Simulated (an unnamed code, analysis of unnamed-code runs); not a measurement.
## Cu_La in LaNbO4 (C2/c), charge −2

Wanted: the geometry of Cu_La at charge −2 in LaNbO4 (C2/c), and the states that it brings. We take a cell of 144 host atoms with 1 La taken out and 1 Cu put in.

Method: plane-wave PAW DFT, LDA+U (3 eV); relaxation and single points of a defect supercell at fixed charge in a uniform background, in the unnamed code.

## Step 1: The starting structure

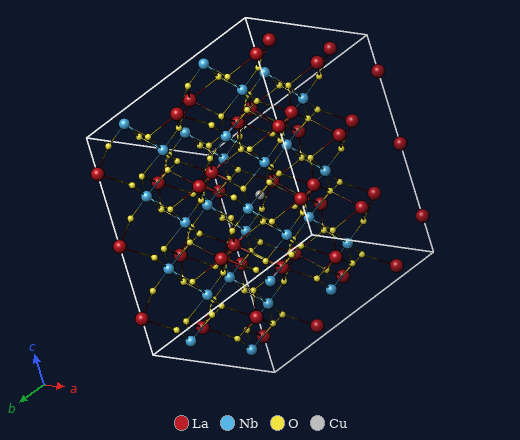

The cell as given, from a free direction (lanthanum red, niobium blue, oxygen yellow, copper light grey). Bonds to atoms that aren't drawn are left out. Some periodic images of atoms are drawn too.

The cell holds 144 atoms: 23 La, 24 Nb, 96 O and 1 Cu. Cell: a = 13.348 Å, b = 13.348 Å, c = 15.303 Å, α = 110.1°, β = 110.1°, γ = 115.1°. It derives from LaNbO4 (space group C2/c). Nearest the centre at fractional (0.816, 0.684, 0.583): Cu121 at 0.00 Å, O94 at 2.40 Å, O57 at 2.40 Å, O137 at 2.45 Å, O126 at 2.45 Å, O132 at 2.46 Å, O143 at 2.46 Å, O127 at 2.54 Å. The cell carries charge −2.

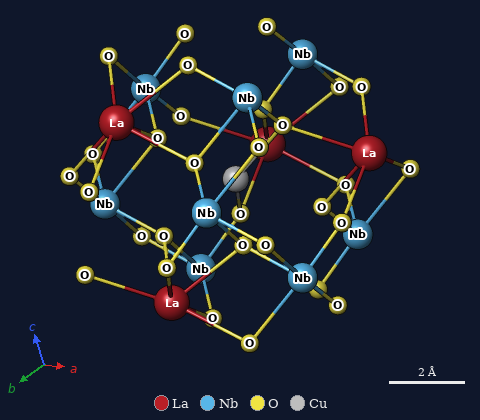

The atoms within 5 Å of the centre.

The host's dielectric constants go in as inputs: principal values (4.81, 4.83, 5.39) for the electrons alone, principal values (15.08, 15.91, 33.39) with the ions, computed on the host (DFPT, PBEsol, on the LDA cell), and a cell off the functional's own equilibrium shifts the ionic part.

The cell's shortest repeat is 12.6 Å.

## Step 2: Relaxation, LDA+U (3 eV)

Random displacements of about 0.05 Å break the site symmetry at the start, so that the relaxation can reach a distorted minimum if there is one. Forces are taken at the zone centre alone. The cell holds 2 electrons more than the neutral one, with a uniform background that keeps it neutral on the whole.

qm2.relax_smeared/input.yaml reads:

```yaml
crystal:
  lattice:
    - [7.15764704, -11.26675316, 0.06930294]
    - [7.15764704, 11.26675316, 0.06930294]
    - [-9.8990578, 0.0, 11.67034777]
  atoms:
    - { symbol: La, position: [0.3157258, 0.1842742, 0.25] }
    - { symbol: La, position: [0.1842742, 0.3157258, 0.08333333] }
[... 5 atom lines left out ...]
    - { symbol: O, position: [0.36875515, 0.39923387, 0.26732857] }
[... 8 atom lines left out ...]
    - { symbol: O, position: [0.39923387, 0.36875515, 0.43399523] }
[... 12 atom lines left out ...]
    - { symbol: O, position: [0.13124485, 0.10076613, 0.73267143] }
    - { symbol: O, position: [0.10076613, 0.13124485, 0.8993381] }
[... 19 atom lines left out ...]
    - { symbol: Nb, position: [0.04906327, 0.95093673, 0.58333333] }
    - { symbol: Nb, position: [0.45093673, 0.54906327, 0.41666667] }
[... 2 atom lines left out ...]
    - { symbol: O, position: [0.10076613, 0.63124485, 0.56600477] }
[... 1 atom line left out ...]
    - { symbol: O, position: [0.02812907, 0.82257056, 0.61267139] }
    - { symbol: O, position: [0.17742944, 0.97187093, 0.55399528] }
    - { symbol: O, position: [0.47187093, 0.67742944, 0.38732861] }
[... 2 atom lines left out ...]
    - { symbol: La, position: [0.1842742, 0.8157258, 0.75] }
    - { symbol: Nb, position: [0.04906327, 0.95093673, 0.91666667] }
[... 2 atom lines left out ...]
    - { symbol: O, position: [0.13124485, 0.60076613, 0.73267143] }
[... 2 atom lines left out ...]
    - { symbol: O, position: [0.02812907, 0.82257056, 0.94600472] }
    - { symbol: O, position: [0.17742944, 0.97187093, 0.88732861] }
[... 4 atom lines left out ...]
    - { symbol: Nb, position: [0.54906327, 0.45093673, 0.25] }
[... 5 atom lines left out ...]
    - { symbol: O, position: [0.52812907, 0.32257056, 0.27933805] }
    - { symbol: O, position: [0.67742944, 0.47187093, 0.22066195] }
[... 3 atom lines left out ...]
    - { symbol: La, position: [0.6842742, 0.3157258, 0.41666667] }
    - { symbol: Nb, position: [0.54906327, 0.45093673, 0.58333333] }
[... 1 atom line left out ...]
    - { symbol: O, position: [0.89923387, 0.36875515, 0.43399523] }
[... 2 atom lines left out ...]
    - { symbol: O, position: [0.86875515, 0.39923387, 0.6006619] }
    - { symbol: O, position: [0.52812907, 0.32257056, 0.61267139] }
    - { symbol: O, position: [0.67742944, 0.47187093, 0.55399528] }
[... 5 atom lines left out ...]
    - { symbol: Nb, position: [0.95093673, 0.04906327, 0.75] }
[... 7 atom lines left out ...]
    - { symbol: O, position: [0.82257056, 0.02812907, 0.77933805] }
[... 6 atom lines left out ...]
    - { symbol: O, position: [0.60076613, 0.63124485, 0.23267143] }
[... 5 atom lines left out ...]
    - { symbol: Cu, position: [0.8157258, 0.6842742, 0.58333333] }
    - { symbol: La, position: [0.6842742, 0.8157258, 0.41666667] }
[... 1 atom line left out ...]
    - { symbol: Nb, position: [0.95093673, 0.54906327, 0.41666667] }
    - { symbol: O, position: [0.89923387, 0.86875515, 0.43399523] }
    - { symbol: O, position: [0.63124485, 0.60076613, 0.3993381] }
    - { symbol: O, position: [0.60076613, 0.63124485, 0.56600477] }
    - { symbol: O, position: [0.86875515, 0.89923387, 0.6006619] }
    - { symbol: O, position: [0.52812907, 0.82257056, 0.61267139] }
    - { symbol: O, position: [0.67742944, 0.97187093, 0.55399528] }
    - { symbol: O, position: [0.97187093, 0.67742944, 0.38732861] }
    - { symbol: O, position: [0.82257056, 0.52812907, 0.44600472] }
[... 1 atom line left out ...]
    - { symbol: La, position: [0.6842742, 0.8157258, 0.75] }
[... 1 atom line left out ...]
    - { symbol: Nb, position: [0.95093673, 0.54906327, 0.75] }
    - { symbol: O, position: [0.89923387, 0.86875515, 0.76732857] }
    - { symbol: O, position: [0.63124485, 0.60076613, 0.73267143] }
[... 1 atom line left out ...]
    - { symbol: O, position: [0.86875515, 0.89923387, 0.93399523] }
[... 2 atom lines left out ...]
    - { symbol: O, position: [0.97187093, 0.67742944, 0.72066195] }
    - { symbol: O, position: [0.82257056, 0.52812907, 0.77933805] }
  host:
    repeats: [2, 2, 3]
    atoms:
      - { symbol: La, position: [0.63145159, 0.36854841, 0.75] }
      - { symbol: La, position: [0.36854841, 0.63145159, 0.25] }
      # ... 10 more atoms of the perfect host
total_charge: -2
basis:
  ecutwfc: 420
  xc_grid: 2
hamiltonian:
  xc: lda
  hubbard: { sites: [{ species: Cu, l: d, u_eff: 3.0 }] }
kpoints:
  mp_grid: { grid: [1, 1, 1] }
scf:
  occupations: { method: fermi_dirac, width: 0.01 }
  max_iter: 60
output:
  forces: true
  charged_corrections:
    epsilon: [[5.2, 0.0, -0.27], [0.0, 4.83, 0.0], [-0.27, 0.0, 5.0]]
    static_epsilon: [[26.35, 0.0, -8.57], [0.0, 15.08, 0.0], [-8.57, 0.0, 22.95]]
    defect_position: [0.815726, 0.684274, 0.583333]
relax:
  f_tol: 0.01
  max_steps: 80
  random_displacement: { amplitude: 0.05, seed: 7 }
checkpoint:
  write: "../qm2.relax_smeared.run"
  compress: false
  write_wavefunctions: true
  write_every: 100000
```

Command:

```sh
$ dft run input.yaml --threads 4 --pin off --max-ram 15073MiB --backend cpu --events-out ev --progress --plain --runs-dir out
```

Numbers of over 12 decimals in the logs are rounded to 6 here.

What it wrote:

```text
[... repeated set-up lines and file paths are left out, and long positions are rounded to six places ...]
La: projections on atomic orbitals take those of the free atom [Kr 4d10] 4f0 5s2 5p6 5d1 6s2, of charge +0.00 (hamiltonian.pseudopotentials.projection_atoms); the dataset's partial waves leave at most 1.9e-5 of an orbital's norm unspanned inside its sphere
Nb: projections on atomic orbitals take those of the free atom [Ar 3d10] 4s2 4p6 4d4 5s1, of charge +0.00 (hamiltonian.pseudopotentials.projection_atoms); the dataset's partial waves leave at most 4.9e-6 of an orbital's norm unspanned inside its sphere
O: projections on atomic orbitals take those of the free atom [He] 2s2 2p4, of charge +0.00 (hamiltonian.pseudopotentials.projection_atoms); the dataset's partial waves leave at most 1.9e-8 of an orbital's norm unspanned inside its sphere
Cu: projections on atomic orbitals take those of the free atom [Ne] 3s2 3p6 3d10 4s1, of charge +0.00 (hamiltonian.pseudopotentials.projection_atoms); the dataset's partial waves leave at most 2.0e-6 of an orbital's norm unspanned inside its sphere
Engine: dft, aarch64-unknown-linux-gnu
Pseudopotentials: kind: paw
Pseudopotential: La, paw, valence charge 11, recommended cutoff 420 eV (normal), La.paw
Pseudopotential: Nb, paw, valence charge 13, recommended cutoff 420 eV (normal), Nb.paw
Pseudopotential: O, paw, valence charge 6, recommended cutoff 420 eV (normal), O.paw
Pseudopotential: Cu, paw, valence charge 19, recommended cutoff 420 eV (normal), Cu.paw
Functional definition: SPW92
  exchange = slater_x
  correlation = pw_c
Crystal: 144 atoms, lattice volume = 1897.733 Å³
Basis set: ecut = 420 eV, 37073 PW (Γ), exchange–correlation on 180×180×216 points (8 copies of the dense FFT grid, shifted against one another)
Bands: 725, of which v1, the nominal top of the filled ones, is band 581 counted from 1 (580 counted from 0)
Symmetry: 1 space group operations
k-points: 1
Non-local potential: La, projectors of the file, l = 0: 3, l = 1: 2, l = 2: 2, l = 3: 3
Non-local potential: Nb, projectors of the file, l = 0: 3, l = 1: 2, l = 2: 2, l = 3: 1
Non-local potential: O, projectors of the file, l = 0: 2, l = 1: 2, l = 2: 1
Non-local potential: Cu, projectors of the file, l = 0: 3, l = 1: 2, l = 2: 3, l = 3: 1
PAW form: soft (Blöchl's): semilocal exchange-correlation on the pseudo side does not see the compensation charge
PAW frozen core: La, regenerated for the run's functional, and the local potential with it (the file was generated under x = pbe(κ = 0.804, μ = 0.219515), c = pbe(β = 0.066725))
PAW frozen core: Nb, regenerated for the run's functional, and the local potential with it (the file was generated under x = pbe(κ = 0.804, μ = 0.219515), c = pbe(β = 0.066725))
PAW frozen core: O, regenerated for the run's functional, and the local potential with it (the file was generated under x = pbe(κ = 0.804, μ = 0.219515), c = pbe(β = 0.066725))
PAW frozen core: Cu, regenerated for the run's functional, and the local potential with it (the file was generated under x = pbe(κ = 0.804, μ = 0.219515), c = pbe(β = 0.066725))
PAW one-centre angular grid: La, 590 points (default); XC on 64 Gauss nodes
PAW one-centre angular grid: Nb, 590 points (default); XC on 64 Gauss nodes
PAW one-centre angular grid: O, 110 points (default); XC on 64 Gauss nodes
PAW one-centre angular grid: Cu, 590 points (default); XC on 64 Gauss nodes
Initial density: superposition of atomic densities (chi_scale 0.1, normalization cell, long waves of neutral atoms scaled as one to the charged cell's electrons under a Hubbard term (reshape's long-wave potential 0.22 eV rms, cloud 2.73 Å wide))
Initial wavefunctions: pseudopotential atomic-orbital guess
Functional: x = slater, c = lda
SCF iter   1: F=—  HF=-306476.371699 eV  |F-HF|=—  |Δ(HF+E_count)|=         —  Δρ=7.45e-2  dr2=2.31e2  ethr=3.10e-3  ⟨swp⟩=4.0  Hψ=2411  notcnv=0
preconditioner: auto → Resta (q_TF=auto, 2.514 Å⁻¹)  ε∞=7.9  [insulator: Δε(μ)=1.687 eV  Ē_g=9.805 eV  σ=0.010 eV  W_gap=1.00  n_scr=508 (ndim 8)  ℏωp=25.8 eV  f_vac=0.000  D(μ)=0.00/eV (n_scr^D=0)  ε∞_Penn≈7.9]
SCF iter   2: F=—  HF=-306428.206275 eV  |F-HF|=—  |Δ(HF+E_count)|=    4.82e1  Δρ=3.68e-2  dr2=3.39e1  ethr=3.10e-3  ⟨swp⟩=6.0  Hψ=1498  notcnv=0  defer=124
SCF iter   3: F=—  HF=-306421.091745 eV  |F-HF|=—  |Δ(HF+E_count)|=    7.11e0  Δρ=1.72e-2  dr2=5.51e0  ethr=2.91e-3  ⟨swp⟩=5.0  Hψ=1445  notcnv=0  defer=134
SCF iter   4: F=—  HF=-306421.053336 eV  |F-HF|=—  |Δ(HF+E_count)|=   3.84e-2  Δρ=1.22e-1  dr2=3.22e2  ethr=4.74e-4  ⟨swp⟩=6.0  Hψ=1461  notcnv=0  defer=134  recentre
SCF iter   5: F=—  HF=-306419.772435 eV  |F-HF|=—  |Δ(HF+E_count)|=    1.28e0  Δρ=9.32e-3  dr2=1.77e0  ethr=4.74e-4  ⟨swp⟩=9.0  Hψ=1503  notcnv=0  defer=125
SCF iter   6: F=—  HF=-306419.478309 eV  |F-HF|=—  |Δ(HF+E_count)|=   2.94e-1  Δρ=6.59e-3  dr2=9.12e-1  ethr=1.52e-4  ⟨swp⟩=2.0  Hψ=1425  notcnv=0  defer=134
SCF iter   7: F=—  HF=-306419.497261 eV  |F-HF|=—  |Δ(HF+E_count)|=   1.90e-2  Δρ=6.24e-3  dr2=8.18e-1  ethr=7.85e-5  ⟨swp⟩=2.0  Hψ=844  notcnv=0  defer=134
SCF iter   8: F=—  HF=-306419.458510 eV  |F-HF|=—  |Δ(HF+E_count)|=   3.88e-2  Δρ=5.11e-3  dr2=6.16e-1  ethr=7.04e-5  ⟨swp⟩=2.0  Hψ=606  notcnv=0  defer=134
SCF iter   9: F=—  HF=-306419.436261 eV  |F-HF|=—  |Δ(HF+E_count)|=   2.22e-2  Δρ=4.66e-3  dr2=5.22e-1  ethr=5.30e-5  ⟨swp⟩=1.0  Hψ=591  notcnv=0  defer=134
SCF iter  10: F=—  HF=-306419.420401 eV  |F-HF|=—  |Δ(HF+E_count)|=   1.59e-2  Δρ=4.32e-3  dr2=4.53e-1  ethr=4.49e-5  ⟨swp⟩=1.0  Hψ=834  notcnv=0  defer=134
SCF iter  11: F=—  HF=-306419.384636 eV  |F-HF|=—  |Δ(HF+E_count)|=   3.58e-2  Δρ=3.44e-3  dr2=3.03e-1  ethr=3.90e-5  ⟨swp⟩=2.0  Hψ=596  notcnv=0  defer=134
SCF iter  12: F=—  HF=-306419.342198 eV  |F-HF|=—  |Δ(HF+E_count)|=   4.24e-2  Δρ=1.63e-3  dr2=1.04e-1  ethr=2.61e-5  ⟨swp⟩=3.0  Hψ=1426  notcnv=0  defer=134
SCF iter  13: F=—  HF=-306419.317854 eV  |F-HF|=—  |Δ(HF+E_count)|=   2.43e-2  Δρ=7.04e-4  dr2=7.45e-3  ethr=8.99e-6  ⟨swp⟩=5.0  Hψ=876  notcnv=0  defer=134
SCF iter  14: F=—  HF=-306419.317586 eV  |F-HF|=—  |Δ(HF+E_count)|=   2.68e-4  Δρ=3.53e-4  dr2=4.01e-3  ethr=6.42e-7  ⟨swp⟩=3.0  Hψ=1420  notcnv=0  defer=134
SCF iter  15: F=—  HF=-306419.317135 eV  |F-HF|=—  |Δ(HF+E_count)|=   4.51e-4  Δρ=1.96e-4  dr2=1.02e-3  ethr=3.45e-7  ⟨swp⟩=3.0  Hψ=1177  notcnv=0  defer=134
SCF iter  16: F=—  HF=-306419.317567 eV  |F-HF|=—  |Δ(HF+E_count)|=   4.32e-4  Δρ=7.35e-5  dr2=1.27e-4  ethr=8.82e-8  ⟨swp⟩=3.0  Hψ=963  notcnv=0  defer=134
[...]
relax step   1: F+E_penalty+E_count = -306419.31754984 eV  Δ(F+E_penalty+E_count) = +0.000e0 eV  max|allowed force component| = 3.926e0 eV/Å  Δτ_max = 0.0000 Å  (19 SCF iters, dr2 threshold 2.50e-6 eV, accepted)
[... the SCF cycles and remarks between the steps are left out from here to the last step ...]
relax step   2: F+E_penalty+E_count = -306422.15047976 eV  Δ(F+E_penalty+E_count) = -2.833e0 eV  max|allowed force component| = 1.511e0 eV/Å  Δτ_max = 0.1949 Å  (8 SCF iters, dr2 threshold 1.00e-4 eV, accepted)
relax step   3: F+E_penalty+E_count = -306422.99995126 eV  Δ(F+E_penalty+E_count) = -8.495e-1 eV  max|allowed force component| = 5.098e-1 eV/Å  Δτ_max = 0.0675 Å  (7 SCF iters, dr2 threshold 1.00e-4 eV, accepted)
relax step   4: F+E_penalty+E_count = -306423.18166687 eV  Δ(F+E_penalty+E_count) = -1.817e-1 eV  max|allowed force component| = 4.603e-1 eV/Å  Δτ_max = 0.0344 Å  (6 SCF iters, dr2 threshold 2.96e-5 eV, accepted)
relax step   5: F+E_penalty+E_count = -306423.32188909 eV  Δ(F+E_penalty+E_count) = -1.402e-1 eV  max|allowed force component| = 3.798e-1 eV/Å  Δτ_max = 0.1260 Å  (6 SCF iters, dr2 threshold 2.41e-5 eV, accepted)
relax step   6: F+E_penalty+E_count = -306423.42328132 eV  Δ(F+E_penalty+E_count) = -1.014e-1 eV  max|allowed force component| = 3.628e-1 eV/Å  Δτ_max = 0.1945 Å  (6 SCF iters, dr2 threshold 9.82e-5 eV, accepted)
relax step   7: F+E_penalty+E_count = -306423.50971104 eV  Δ(F+E_penalty+E_count) = -8.643e-2 eV  max|allowed force component| = 1.936e-1 eV/Å  Δτ_max = 0.1951 Å  (6 SCF iters, dr2 threshold 8.96e-5 eV, accepted)
relax step   8: F+E_penalty+E_count = -306423.56430841 eV  Δ(F+E_penalty+E_count) = -5.460e-2 eV  max|allowed force component| = 1.559e-1 eV/Å  Δτ_max = 0.1951 Å  (7 SCF iters, dr2 threshold 1.07e-5 eV, accepted)
relax step   9: F+E_penalty+E_count = -306423.57088157 eV  Δ(F+E_penalty+E_count) = -6.573e-3 eV  max|allowed force component| = 1.245e-1 eV/Å  Δτ_max = 0.0738 Å  (8 SCF iters, dr2 threshold 6.92e-6 eV, accepted)
relax step  10: F+E_penalty+E_count = -306423.57802497 eV  Δ(F+E_penalty+E_count) = -7.143e-3 eV  max|allowed force component| = 1.528e-2 eV/Å  Δτ_max = 0.0242 Å  (6 SCF iters, dr2 threshold 9.88e-6 eV, accepted)
relax step  11: F+E_penalty+E_count = -306423.57802695 eV  Δ(F+E_penalty+E_count) = -1.976e-6 eV  max|allowed force component| = 1.525e-2 eV/Å  Δτ_max = 0.0000 Å  (5 SCF iters, accepted)
relax step  12: F+E_penalty+E_count = -306423.57811122 eV  Δ(F+E_penalty+E_count) = -8.428e-5 eV  max|allowed force component| = 2.075e-2 eV/Å  Δτ_max = 0.0065 Å  (7 SCF iters, accepted)
relax step  13: F+E_penalty+E_count = -306423.57835170 eV  Δ(F+E_penalty+E_count) = -2.405e-4 eV  max|allowed force component| = 4.562e-3 eV/Å  Δτ_max = 0.0017 Å  (6 SCF iters, dr2 threshold 4.29e-7 eV, accepted)
iter 1 solved again at ethr=5.37e-12 eV; its pass at ethr=3.10e-3 eV (dr2=6.24e-8 eV) is discarded
SCF iter   1: F=—  HF=-306423.578352 eV  |F-HF|=—  |Δ(HF+E_count)|=         —  Δρ=1.71e-6  dr2=6.25e-8  ethr=5.37e-12  ⟨swp⟩=2.0  Hψ=2013  notcnv=0  defer=140
SCF iter   2: F=-306423.578352 eV  HF=-306423.578352 eV  |F-HF|=9.43e-9  |Δ(HF+E_count)|=   5.12e-9  Δρ=1.01e-6  dr2=2.71e-8  ethr=5.37e-12  ⟨swp⟩=3.0  Hψ=1891  notcnv=0
SCF 14 converged in 2 iterations: F = -306423.578352 eV  dr2 = 2.71e-8
relax step  14: F+E_penalty+E_count = -306423.57835171 eV  Δ(F+E_penalty+E_count) = -9.255e-9 eV  max|allowed force component| = 4.563e-3 eV/Å  Δτ_max = 0.0000 Å  (2 SCF iters, accepted)
NSCF: frozen V_eff on 1 k-points
the band table was solved once a step of the walk had ended and its energy, with any forces and stress, was formed, with the checks that follow a solve (2224 applications of the Hamiltonian). They found nothing against the state; [...]
SCF converged after 2 iterations
Free energy (F): -306423.578352 eV
Harris-Foulkes:  -306423.578352 eV  (|F-HF|=9.43e-9)
Internal energy: -306423.578352 eV  (E = F + TS)
E sigma→0 (E₀):  -306423.578352 eV
Fermi energy:    11.881438 eV
--- Per-component energies (eV) ---
  E_band       = -4289.292807
  E_kinetic    = 31055.957564
  E_local      = -70026.649494  (includes V_loc(G=0)·N_el)
  E_nonlocal   = 10397.458182
  E_hartree    = 25078.275483
  E_xc         = -14483.119639
  E_vxc        = -17642.973080  (∫ρ·V_xc dr)
  E_hubbard    = 0.268016  (on-site DFT+U / exact-exchange correction)
  E_vhub       = -14.189172  (the Hubbard potential's part of the band-sum identity)
  E_paw        = -207499.636578  (= ΣΔE_a)
  E_vpaw       = -8215.692149  (= ΣTr[D̂ρ^β])
  E_aug_tail   = 0.241397  (compensation charges beyond the density's cutoff)
  E_ewald      = -80973.766545
  E_core_change = 27.393263  (= ΣΔE_core)
  E_smearing   = -0.000000  (= −TS)
  E_closure    = 0.000000  (closes the sum)
  E_deformation_potential = -39.004770  (in the stress; not in F)
  Σ components = -306423.578352   (vs F -306423.578352, Δ=0.00e0)
--- Forces (eV/Å), atoms counted from 1 ---
  atom   1  La     0.00008931     0.00135107    -0.00139569
  atom   2  La    -0.00177393     0.00099022    -0.00105087
  [... 54 atoms left out ...]
  atom  57  O     -0.00077642    -0.00077714    -0.00008198
  [... 29 atoms left out ...]
  atom  87  Nb     0.00006208     0.00040509     0.00251514
  [... 6 atoms left out ...]
  atom  94  O     -0.00069828     0.00010635    -0.00084418
  [... 26 atoms left out ...]
  atom 121  Cu    -0.00004865     0.00121642     0.00022243
  [... 4 atoms left out ...]
  atom 126  O      0.00100865     0.00013771    -0.00043269
  atom 127  O     -0.00011347    -0.00075616    -0.00023988
  atom 128  O      0.00105446    -0.00128265    -0.00239099
  [... 3 atoms left out ...]
  atom 132  O      0.00043714    -0.00115989    -0.00130494
  [... 4 atoms left out ...]
  atom 137  O      0.00030522     0.00057811     0.00069568
  [... 5 atoms left out ...]
  atom 143  O      0.00004467    -0.00040587     0.00115590
  [... 1 atom left out ...]
  max |Σ_I F_I| component: 1.49e-5 eV/Å
--- Charged-cell corrections in eV (Makov–Payne, q = -2.000 e, ε = [[26.350, 0.000, -8.570], [0.000, 15.080, 0.000], [-8.570, 0.000, 22.950]]) ---
  F (periodic)     = -306423.578352  (uncorrected; the corrections below are reported, never added to it)
  E_corr1          = +0.332619  (monopole, q²α_M/2ε̄L, of the cell on which ε is isotropic)
  F Makov-Payne    = -306423.245732  (F + E_corr1; no measured alignment; for a localised charge, not one spread in a band: unchecked)
  no potential alignment in this run, which stands beside a crystal: run the host's input off dft write-host-input, and read the two finished runs by dft place-levels (neither reads a slab, a wire or a sheet, whose cell leaves a vacuum)
--- Band table (eV) ---
  k-point 0: bands = ["-97.7403", "-55.6821", "-55.5900", "-55.5792", [... 717 left out ...] "14.8246", "14.8292", "14.8309", "14.8358"]
Occupation matrices written to <dir>
--- Relaxed structure (14 steps of the walk, 14 accepted, 0 SCFs on fresh bases) ---
  F+E_penalty+E_count = -306423.57835171 eV   max|allowed force component| = 4.563e-3 eV/Å
  atoms:
    - { symbol: La, position: [0.313618, 0.183020, 0.248987] }
    - { symbol: La, position: [0.184550, 0.315784, 0.083452] }
    [... 54 atoms left out ...]
    - { symbol: O, position: [0.017619, 0.814458, 0.610297] }
    [... 29 atoms left out ...]
    - { symbol: Nb, position: [0.556287, 0.457605, 0.582040] }
    [... 6 atoms left out ...]
    - { symbol: O, position: [0.685909, 0.482738, 0.556617] }
    [... 26 atoms left out ...]
    - { symbol: Cu, position: [0.851327, 0.649018, 0.583452] }
    [... 4 atoms left out ...]
    - { symbol: O, position: [0.618824, 0.594760, 0.395012] }
    - { symbol: O, position: [0.583984, 0.622906, 0.563654] }
    - { symbol: O, position: [0.877413, 0.916331, 0.603242] }
    [... 3 atoms left out ...]
    - { symbol: O, position: [0.819137, 0.523955, 0.438507] }
    [... 4 atoms left out ...]
    - { symbol: O, position: [0.905539, 0.881474, 0.771886] }
    [... 5 atoms left out ...]
    - { symbol: O, position: [0.976369, 0.681179, 0.728391] }
    [... 1 atom left out ...]
```

Run time: 13 min. Hardware: 4 threads of Arm Neoverse V1, shared host; peak memory 4.3 GiB; 50 min of CPU time.

(Continued in part 2 of 2.)

[Logs are printed without paths, hosts, clocks, repeated set-up lines and the standing remarks that a program may print on its own settings, such as how far it seeks lower states.]

[Hosts, paths, dates, database ids (printed as entryN), source tags and the programs' standing remarks are cut or masked in the printed files.]

[A defect's name tells the site on which it was built; relaxed atoms can leave that site.]

[For some hosts the program warned that the k-mesh of the response run may be too coarse for force constants and the static dielectric constant; such warnings are not shown here.]
